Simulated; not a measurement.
# GaNi: single-point calculation

GaNi (2 atoms in the cell), computed with DFT, r2SCAN, PAW with the program's default frozen-core files, scalar-relativistic, no spin polarisation.

The structure derives from an entry of the Crystallography Open Database. Its volume is 0.96 times that of the source entry. It belongs to a series of runs on one base structure; here: volume scaled by 0.96, no spin polarisation, PAW files. Figures and captions count atoms from 1; the log counts them from 0 in places.

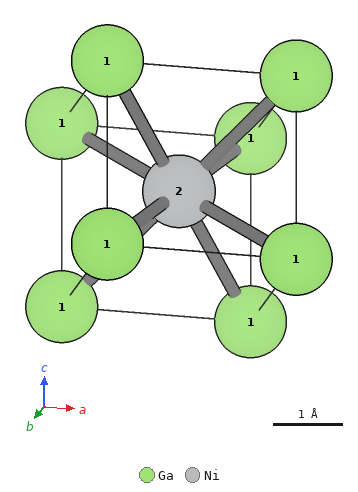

**Figure 1.** The structure as given in the input (ball-and-stick view of the cell of the calculation, seen at an oblique angle; atoms are numbered from 1 in the order of the input).

Input file
```yaml
crystal:
  lattice:
    - [2.8469952186, 0.0, 0.0]
    - [0.0, 2.8469952186, 0.0]
    - [0.0, 0.0, 2.8469952186]
  atoms:
    - { symbol: Ga, position: [0.0, 0.0, 0.0] }
    - { symbol: Ni, position: [0.5, 0.5, 0.5] }
kpoints:
  mp_grid: { grid: [11, 11, 11] }
scf:
  occupations: { method: fermi_dirac, width: 0.05 }
  lower_state_search: "off"
hamiltonian:
  xc: r2scan
  pseudopotentials: { kind: paw }
output:
  forces: true
  stress: true
  eigenvalues: true
```

Run as:
```bash
dft run input.yaml --threads 1 --pin off --max-ram 3072MiB --backend cpu --events-out ev --progress --plain --runs-dir out
```

What the program printed
```
Engine: dft, aarch64-unknown-linux-gnu
Pseudopotentials: kind: paw
Pseudopotential: Ga, paw, valence charge 13, recommended cutoff 500 eV (meta_gga), Ga.paw
Pseudopotential: Ni, paw, valence charge 18, recommended cutoff 500 eV (meta_gga), Ni.paw
Functional definition: r2SCAN
  parameter k0 = 0.174
  parameter k1 = 0.065
  parameter a1 = 4.9479
  exchange = r2scan_x(k0 = k0, k1 = k1, a1 = a1)
  correlation = r2scan_c
Crystal: 2 atoms, lattice volume = 23.076 Å³
Basis set: ecut = 500 eV, 587 PW (Γ), exchange–correlation on 96×96×96 points (64 copies of the dense FFT grid, shifted against one another)
Bands: 20, of which v1, the nominal top of the filled ones, is band 16 counted from 1 (15 counted from 0)
Symmetry: 48 space group operations
Space group: Pm-3m (ITA 221), of the structure as read, at distance tolerance 2.8e-5 Å
k-points: 56 of 1331
Non-local potential: Ga, projectors of the file, l = 0: 2, l = 1: 2, l = 2: 3, l = 3: 1
Non-local potential: Ni, projectors of the file, l = 0: 3, l = 1: 2, l = 2: 3, l = 3: 1
PAW form: soft (Blöchl's): semilocal exchange-correlation on the pseudo side does not see the compensation charge
PAW frozen core: Ga, regenerated for the run's functional (the file was generated under x = pbe(κ = 0.804, μ = 0.2195149727645171), c = pbe(β = 0.06672455060314922))
PAW frozen core: Ni, regenerated for the run's functional (the file was generated under x = pbe(κ = 0.804, μ = 0.2195149727645171), c = pbe(β = 0.06672455060314922))
PAW one-centre angular grid: Ga, 590 points (default); XC on 160 Gauss nodes
PAW one-centre angular grid: Ni, 590 points (default); XC on 160 Gauss nodes
Initial density: superposition of atomic densities (neutral atoms: chi_scale 0, normalization atom), corrected by the library's trained network
Initial wavefunctions: pseudopotential atomic-orbital guess
Functional: x = r2scan, c = r2scan; τ floored in thin density (d = 2e-4 eV/Å³)
SCF iter   1: F=-9636.220599 eV  HF=-9636.206482 eV  |F-HF|=1.41e-2  |Δ(HF+E_count)|=         —  Δρ=2.47e-2  dr2=8.71e-2  dr2_τ=5.43e-2  ethr=1.77e-3  ⟨swp⟩=5.1  Hψ=5188  notcnv=0
preconditioner: auto → none  [insulator: Δε(μ)=0.117 eV  Ē_g=16.286 eV  σ=0.050 eV  W_gap=0.53  n_scr=6 (ndim 8)  ℏωp=37.1 eV  f_vac=0.000  D(μ)=0.52/eV (n_scr^D=0)  ε∞_Penn≈6.2]
SCF iter   2: F=-9636.057080 eV  HF=-9636.310239 eV  |F-HF|=2.53e-1  |Δ(HF+E_count)|=   1.04e-1  Δρ=3.92e-2  dr2=2.38e-1  dr2_τ=9.62e-4  ethr=2.81e-4  ⟨swp⟩=3.6  Hψ=3113  notcnv=0  defer=15  recentre
SCF iter   3: F=-9636.257341 eV  HF=-9636.276124 eV  |F-HF|=1.88e-2  |Δ(HF+E_count)|=   3.41e-2  Δρ=1.41e-2  dr2=2.87e-2  dr2_τ=1.51e-4  ethr=2.81e-4  ⟨swp⟩=3.1  Hψ=2152  notcnv=0  defer=15
SCF iter   4: F=-9636.273831 eV  HF=-9636.273749 eV  |F-HF|=8.23e-5  |Δ(HF+E_count)|=   2.37e-3  Δρ=1.33e-3  dr2=1.14e-4  dr2_τ=1.25e-5  ethr=9.25e-5  ⟨swp⟩=2.0  Hψ=1981  notcnv=0  defer=15
SCF iter   5: F=-9636.273885 eV  HF=-9636.273877 eV  |F-HF|=8.07e-6  |Δ(HF+E_count)|=   1.28e-4  Δρ=4.35e-4  dr2=1.58e-5  dr2_τ=9.19e-7  ethr=3.68e-7  ⟨swp⟩=2.1  Hψ=2211  notcnv=0  defer=15
SCF iter   6: F=-9636.273887 eV  HF=-9636.273886 eV  |F-HF|=9.55e-7  |Δ(HF+E_count)|=   9.55e-6  Δρ=9.26e-5  dr2=9.33e-7  dr2_τ=6.95e-8  ethr=5.11e-8  ⟨swp⟩=2.4  Hψ=1749  notcnv=0  defer=15
SCF iter   7: F=-9636.273888 eV  HF=-9636.273888 eV  |F-HF|=1.56e-8  |Δ(HF+E_count)|=   1.19e-6  Δρ=1.03e-5  dr2=1.17e-8  dr2_τ=6.13e-10  ethr=3.23e-10  ⟨swp⟩=7.7  Hψ=6123  notcnv=0
SCF 1 converged in 7 iterations: F = -9636.273888 eV  dr2 = 1.17e-8
  greatest PAW one-centre occupation: 1.002 electrons in one spin orbital (limit 2), on the Ni atom at site 1 (counted from 0), in its partial waves of l = 1
```

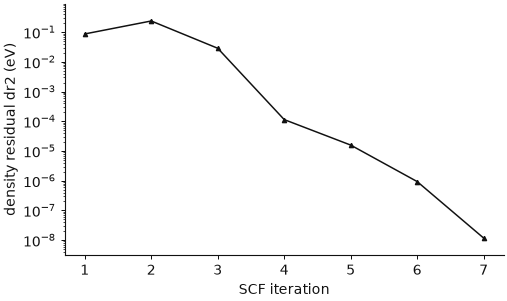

**Figure 2.** Convergence of the self-consistent field: density residual dr2 against the SCF iteration. The residual comes down, with one marked jump up, by a factor of about 2.5, at step 2.

```
SCF converged after 7 iterations
Free energy (F): -9636.273888 eV
Harris-Foulkes:  -9636.273888 eV  (|F-HF|=1.56e-8)
Internal energy: -9636.269334 eV  (E = F + TS)
E sigma→0 (E₀):  -9636.271611 eV
Entropy (-TS):   -0.004553 eV (-2.277 meV/atom)
Fermi energy:    17.377418 eV
--- Per-component energies (eV) ---
  E_band       = -272.034275
  E_kinetic    = 403.980789
  E_local      = -5073.244937  (includes V_loc(G=0)·N_el)
  E_nonlocal   = 1073.680734
  E_hartree    = 2244.108794
  E_xc         = -142.648053
  E_vxc        = -179.096649  (∫ρ·V_xc dr)
  E_paw        = -3654.652970  (= ΣΔE_a)
  E_vpaw       = -997.702726  (= ΣTr[D̂ρ^β])
  E_aug_tail   = 0.000210  (compensation charges beyond the density's cutoff)
  E_vtau       = 12.126408  (kinetic-family band-sum trace: ∫τ·v_τ [+ j·A + Jᵃ·Aᵃ] dr)
  E_ewald      = -4486.540763
  E_core_change = -0.953138  (= ΣΔE_core)
  E_smearing   = -0.004553  (= −TS)
  E_closure    = -0.000000  (closes the sum)
  Σ components = -9636.273888   (vs F -9636.273888, Δ=0.00e0)
--- Forces (eV/Å), atoms counted from 1 ---
  atom   1  Ga    -0.00000000     0.00000000    -0.00000000
  atom   2  Ni     0.00000000    -0.00000000     0.00000000
  max |Σ_I F_I| component: 1.29e-28 eV/Å
--- Stress (GPa, compression-positive) ---
        6.140011       0.000000       0.000000
       -0.000000       6.140011       0.000000
        0.000000       0.000000       6.140011
  P = ⅓ Tr σ = 6.1400 GPa (61.400 kbar)
--- Band table (eV; the first three rows and the last of 56) ---
  k-point 0: bands = ["-89.5300", "-48.4670", "-48.4670", "-48.4670", "1.4803", "1.4803", "1.8779", "1.8779", "1.8779", "4.2500", "14.2017", "14.2017", "15.8871", "15.8871", "15.8871", "22.7730", "22.7730", "22.7730", "28.4149", "28.4149"]
  k-point 1: bands = ["-89.5299", "-48.4693", "-48.4668", "-48.4668", "1.4853", "1.5041", "1.8688", "1.8688", "1.8799", "4.4171", "14.1754", "14.2180", "15.7956", "15.7956", "15.8873", "21.4768", "23.0501", "23.0501", "28.4630", "29.2559"]
  k-point 2: bands = ["-89.5295", "-48.4754", "-48.4663", "-48.4663", "1.4989", "1.5657", "1.8446", "1.8446", "1.8853", "4.9197", "13.9969", "14.2623", "15.5702", "15.5702", "15.8879", "19.3049", "23.8322", "23.8322", "28.6081", "29.8881"]
  k-point 55: bands = ["-89.5247", "-48.4897", "-48.4897", "-48.4897", "1.5767", "1.5817", "1.5817", "2.0416", "2.0416", "12.4861", "12.7705", "12.7705", "16.3157", "16.3157", "18.6116", "19.6546", "20.5643", "20.5643", "22.4754", "22.4754"]
```

Results in brief

- outcome: converged
- space group (tolerance 0.01 Å): Pm-3m (221)
- electrons treated: 31
- free energy: −9636.2739 eV
- Fermi energy: 17.377 eV
- pressure: 6.14 GPa
- largest force (length of the vector): under 0.001 eV/Å
- hardware: 1 thread of Arm Neoverse V2, 24 GiB of memory available, shared host
- wall time: 4.1 s
- peak memory: 0.37 GiB

The run has no spin polarisation, so a magnetic state may lie lower. The cell is under a pressure of 6.1 GPa at this level, so it is not at its equilibrium volume.
